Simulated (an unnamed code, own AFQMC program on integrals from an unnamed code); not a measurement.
# SiGeH2 (triplet): quantum Monte Carlo beside coupled cluster at scale of all distances = 1.277, cc-pVDZ, part 2 of 2

unnamed code, Gaussian basis, and an in-house AFQMC program on its integrals; all values are calculated; cc-pVDZ, frozen cores.

**9. CCSDT(Q) on UHF**

in.yaml reads:

```yaml
crystal:
  periodic: [false, false, false]
  atoms:
    - {symbol: Si, position_ang: [0.000000, -0.178082, 2.134385]}
    - {symbol: Ge, position_ang: [0.000000, 0.072283, -0.845161]}
    - {symbol: H, position_ang: [0.000000, 1.619131, 2.845522]}
    - {symbol: H, position_ang: [0.000000, -1.866314, -1.409698]}
basis:
  gaussian: {orbitals: cc-pVDZ}
magnetization: {spin_polarized: true, initial_magnetization: 2}
correlation: {method: ccsdt_q, electrons: outside_noble_gas}
```

Command:

```bash
$ dft run in.yaml --threads 1 --pin off --events-out ev --progress --plain --max-ram 1382MiB
```

Log:

```text
Functional definition: HF
  name "HF"
  cite "Fock, Z. Phys. 61, 126 (1930) doi:10.1007/BF01340294"
  parent pbe
  exchange = exact_x
  correlation = 0
1070 factors; integrals over basis functions are off by at most 2.0e-7 eV
mean field evaluation 1: about -64360.9751 eV, gradient 6.6e0 eV
mean field evaluation 2: about -64360.9878 eV, gradient 6.6e0 eV
mean field evaluation 4: about -64361.7275 eV, gradient 1.1e0 eV
mean field evaluation 8: about -64361.7746 eV, gradient 2.6e-1 eV
mean field evaluation 16: about -64361.9124 eV, gradient 5.1e-2 eV
mean field evaluation 32: about -64361.7670 eV, gradient 1.6e-1 eV
mean field evaluation 64: about -64361.7912 eV, gradient 3.8e-1 eV
mean field evaluation 96: about -64361.1085 eV, gradient 1.3e0 eV
mean field evaluation 128: about -64361.8811 eV, gradient 5.3e-1 eV
mean field evaluation 160: about -64361.1518 eV, gradient 1.3e-4 eV
mean field evaluation 192: about -64361.6861 eV, gradient 1.7e0 eV
mean field evaluation 224: about -64361.1459 eV, gradient 8.6e-2 eV
mean field evaluation 256: about -64360.6144 eV, gradient 8.1e-4 eV
mean field evaluation 288: about -64360.1095 eV, gradient 1.6e0 eV
mean field evaluation 320: about -64360.8733 eV, gradient 1.6e0 eV
mean field evaluation 352: about -64360.9000 eV, gradient 2.0e0 eV
mean field evaluation 384: about -64360.4102 eV, gradient 1.1e-2 eV
mean field evaluation 416: about -64360.2829 eV, gradient 2.2e0 eV
mean field evaluation 448: about -64359.4622 eV, gradient 4.7e-1 eV
mean field evaluation 480: about -64359.4074 eV, gradient 1.4e0 eV
mean field evaluation 512: about -64359.8277 eV, gradient 2.8e0 eV
mean field evaluation 544: about -64358.3734 eV, gradient 3.6e-3 eV
mean field evaluation 576: about -64361.1346 eV, gradient 7.7e-2 eV
mean field evaluation 608: about -64360.2541 eV, gradient 3.2e-3 eV
mean field evaluation 640: about -64359.8815 eV, gradient 1.0e-3 eV
mean field evaluation 672: about -64361.8400 eV, gradient 9.5e-2 eV
mean field -64361.91246505 eV, -2365.2566570193 hartree, gradient 7.3e-6 eV, S^2 2.093877; 24 other end points of the search recorded, 0 dependent functions left out
determinant -64361.91246505 eV, -2365.2566570193 hartree, with singles and doubles -64367.18980183 eV, -2365.4505955691 hartree
determinant -64361.85711520 eV, -2365.2546229499 hartree, with singles and doubles -64367.17662456 eV, -2365.4501113134 hartree
determinant -64361.77134230 eV, -2365.2514708541 hartree, with singles and doubles -64367.22047695 eV, -2365.4517228590 hartree
determinant -64361.15179351 eV, -2365.2287028558 hartree, with singles and doubles -64366.18238100 eV, -2365.4135735364 hartree
determinant -64361.12869287 eV, -2365.2278539231 hartree, with singles and doubles -64366.21520119 eV, -2365.4147796561 hartree
determinant -64360.68786561 eV, -2365.2116538202 hartree, with singles and doubles -64365.15954053 eV, -2365.3759848425 hartree
determinant -64360.61439735 eV, -2365.2089539112 hartree, with singles and doubles -64365.14806153 eV, -2365.3755629970 hartree
determinant -64360.41025782 eV, -2365.2014519220 hartree, with singles and doubles -64364.92447777 eV, -2365.3673464454 hartree
determinant -64360.25408188 eV, -2365.1957125619 hartree, with singles and doubles -64365.92425143 eV, -2365.4040874498 hartree
determinant -64360.12399021 eV, -2365.1909317812 hartree, with singles and doubles -64364.54836277 eV, -2365.3535244741 hartree
determinant -64359.96798088 eV, -2365.1851985443 hartree, with singles and doubles -64365.12602326 eV, -2365.3747531056 hartree
determinant -64359.88150659 eV, -2365.1820206726 hartree, with singles and doubles -64365.03913900 eV, -2365.3715601678 hartree
determinant -64361.91246505 eV, -2365.2566570193 hartree, with singles and doubles -64367.20361072 eV, -2365.4511030363 hartree
determinant -64361.85711520 eV, -2365.2546229499 hartree, with singles and doubles -64367.19400900 eV, -2365.4507501796 hartree
determinant -64361.77134230 eV, -2365.2514708541 hartree, with singles and doubles -64367.22033186 eV, -2365.4517175268 hartree
19 core orbitals not correlated: weight in the atoms' cores, before any rotation towards them, 1.000 or more for the frozen orbitals, at most 0.000 for the correlated occupied ones
reference -64361.77134230 eV, -2365.2514708541 hartree; 6, 4 occupied and 30, 32 virtual orbitals, 1070 factors
second order -4.13655045 eV of doubles, -0.00000000 eV of singles
cycle   1  -4.85432327 eV  change   -9.3e-1 eV  update   1.1e-1
cycle   2  -5.58806444 eV  change   -7.3e-1 eV  update   6.4e-2
cycle   3  -5.73297640 eV  change   -1.4e-1 eV  update   3.1e-2
cycle   4  -5.76805637 eV  change   -3.5e-2 eV  update   1.7e-2
cycle   5  -5.78664238 eV  change   -1.9e-2 eV  update   9.4e-3
cycle   6  -5.78517738 eV  change    1.5e-3 eV  update   6.2e-3
cycle   7  -5.78629080 eV  change   -1.1e-3 eV  update   3.7e-3
cycle   8  -5.79168038 eV  change   -5.4e-3 eV  update   2.3e-3
cycle   9  -5.79168355 eV  change   -3.2e-6 eV  update   1.3e-3
cycle  10  -5.78984194 eV  change    1.8e-3 eV  update   7.3e-4
cycle  11  -5.79010926 eV  change   -2.7e-4 eV  update   4.1e-4
cycle  12  -5.79050686 eV  change   -4.0e-4 eV  update   2.6e-4
cycle  13  -5.79089595 eV  change   -3.9e-4 eV  update   1.5e-4
cycle  14  -5.79085439 eV  change    4.2e-5 eV  update   8.9e-5
cycle  15  -5.79070234 eV  change    1.5e-4 eV  update   5.6e-5
cycle  16  -5.79068726 eV  change    1.5e-5 eV  update   3.6e-5
cycle  17  -5.79069200 eV  change   -4.7e-6 eV  update   2.5e-5
cycle  18  -5.79070825 eV  change   -1.6e-5 eV  update   1.6e-5
cycle  19  -5.79072379 eV  change   -1.6e-5 eV  update   1.1e-5
cycle  20  -5.79071826 eV  change    5.5e-6 eV  update   6.6e-6
cycle  21  -5.79071130 eV  change    7.0e-6 eV  update   4.0e-6
cycle  22  -5.79071008 eV  change    1.2e-6 eV  update   2.3e-6
cycle  23  -5.79071056 eV  change   -4.7e-7 eV  update   1.3e-6
cycle  24  -5.79071195 eV  change   -1.4e-6 eV  update   7.4e-7
cycle  25  -5.79071240 eV  change   -4.5e-7 eV  update   4.2e-7
perturbative correction -0.02370528 eV, -0.0008711529 hartree
WARN: these amplitudes may be one of several solutions (largest doubles amplitude 0.16, level shift 1.06 eV)
Total energy: -64367.58575998 eV, -2365.4651467625 hartree
```

Wall time 32 s (1 thread of AMD EPYC 9R45 (Zen 5), shared host); peak memory 0.31 GiB.

From the report: ⟨S²⟩ of the determinant 2.081 (pure triplet: 2.00); correlation -5.8144 eV; T1 0.039; largest double amplitude 0.16. The report flags that the cluster equations may have other roots.

**10. Phaseless AFQMC, CISD trial on UHF**

It reads the integrals that the CCSD(T) run on this determinant wrote.

Command:

```bash
$ afqmc ham --method phaseless --trial cisd --walkers 60 --populations 1 --least-time 40 --time-step 0.005 --steps-per-block 50 --equilibration-blocks 40 --max-blocks 300 --target-error 0.00076 --factor-cut 1e-05 --start spin_pure --seed 4739 --release-times 0.24,0.51,0.99,1.62,2.4 --release-step 0.03 --release-every 4 --taylor-order 6
```

Log:

```text
orbitals 36  electrons 6 4  factors 257 of 602
reference energy -2365.25146904 Eh
CCSD correlation -0.20024576 Eh in 17 cycles, weight of the determinant in the CISD state 0.8054
energy of the start -2365.448580 Eh
 block  time / (1/Eh)  mean weight  energy / Eh
     1     0.250  1.0007  -2365.446160
     2     0.500  0.9993  -2365.446754
     3     0.750  0.9992  -2365.449050
     4     1.000  1.0005  -2365.450404
     5     1.250  0.9992  -2365.451902
     6     1.500  1.0004  -2365.454938
     7     1.750  0.9998  -2365.458189
     8     2.000  1.0015  -2365.460165
     9     2.250  1.0003  -2365.460632
    10     2.500  0.9999  -2365.456872
    13     3.250  0.9993  -2365.463018
    19     4.750  1.0006  -2365.458013
    25     6.250  1.0018  -2365.464910
    31     7.750  1.0008  -2365.464582
    37     9.250  1.0002  -2365.462524
    43    10.750  1.0004  -2365.464080
    49    12.250  0.9987  -2365.459874
    55    13.750  1.0008  -2365.457529
    61    15.250  1.0000  -2365.468769
    67    16.750  0.9989  -2365.466465
    73    18.250  0.9987  -2365.474692
    79    19.750  0.9982  -2365.463760
    85    21.250  0.9979  -2365.461216
    91    22.750  0.9993  -2365.458712
    97    24.250  1.0005  -2365.461909
   103    25.750  0.9989  -2365.460193
   109    27.250  0.9986  -2365.459940
   115    28.750  0.9999  -2365.458612
   121    30.250  1.0001  -2365.462411
   127    31.750  1.0005  -2365.476245
   133    33.250  0.9987  -2365.465358
   139    34.750  1.0012  -2365.454737
   145    36.250  0.9984  -2365.457904
   151    37.750  1.0015  -2365.459514
   157    39.250  1.0006  -2365.457567
   163    40.750  1.0011  -2365.454734
   169    42.250  0.9995  -2365.472803
   175    43.750  1.0013  -2365.464047
   181    45.250  0.9996  -2365.456387
   187    46.750  1.0033  -2365.457990
   193    48.250  1.0006  -2365.465764
   199    49.750  0.9997  -2365.472973
   205    51.250  0.9996  -2365.461002
   211    52.750  1.0001  -2365.462639
   217    54.250  1.0001  -2365.461352
   223    55.750  0.9972  -2365.484816
   229    57.250  1.0004  -2365.462379
   235    58.750  0.9994  -2365.468489
blocks merged  error / Eh  count
     1  0.000390  200
     2  0.000514  100
     4  0.000635  50
     8  0.000706  25
    16  0.000917  12
released: time / (1/Eh)  energy / Eh  error  mean overlap
  0.24  -2365.462330  0.000683  1.0126
  0.51  -2365.462302  0.000620  1.0155
  0.99  -2365.463459  0.000730  0.9948
  1.62  -2365.464628  0.000728  0.9913
  2.40  -2365.464841  0.000886  0.9819
energy -2365.462817 +/- 0.000706 Eh
```

Hardware: 1 thread of AMD EPYC 9R45 (Zen 5), shared host.

Energy -64367.5224 ± 0.0192 eV. Caveats: constraint bias not in the error; other roots. The error still grows with block length (0.0173 to 0.0249 eV), so the bar may be too small.

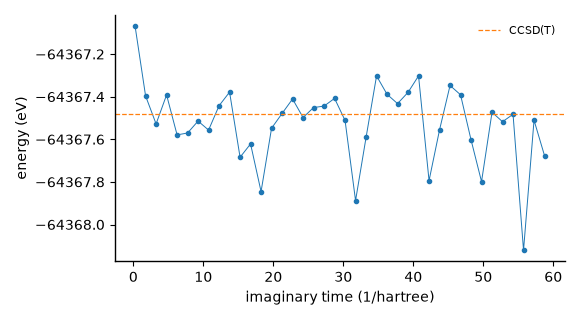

Block energies along the walk.

**11. All levels side by side**

On the UHF determinant, counted from CCSDT(Q) (a yardstick, not exact):

```
                                              level  energy (eV)  from CCSDT(Q) (meV)  statistical error (meV)
                                                 HF  -64361.7713              +5814.5                                  
                                                MP2  -64365.9078              +1678.0                                  
                                               CCSD  -64367.2203               +365.5                                  
                                            CCSD(T)  -64367.4814               +104.3                                  
                                           CCSDT(Q)  -64367.5858                  0.0                                  
Phaseless AFQMC, CISD trial, step 0.005, 60 walkers  -64367.5224                +63.4                     19.2
```

The functionals' totals stand on their own zeros and serve differences with other points: PBE -64410.217 eV; r2SCAN -64421.424 eV; PBE0 -64412.014 eV; B3LYP -64424.593 eV; wB97M-V -64418.390 eV; B2PLYP -64407.564 eV.

**12. Results**

What follows sums up all 2 parts.

| quantity | value |
| --- | --- |
| CCSD(T) on UHF from CCSDT(Q) | +104.3 meV |
| Phaseless AFQMC, CISD trial on UHF from CCSDT(Q) | +63.4 ± 19.2 meV |

In words: On UHF the phaseless walk with the CISD trial lies +63.4 meV from CCSDT(Q), 3 times its error bar. Error bars are statistical and leave out the constraint, the time step and what remains of the start.
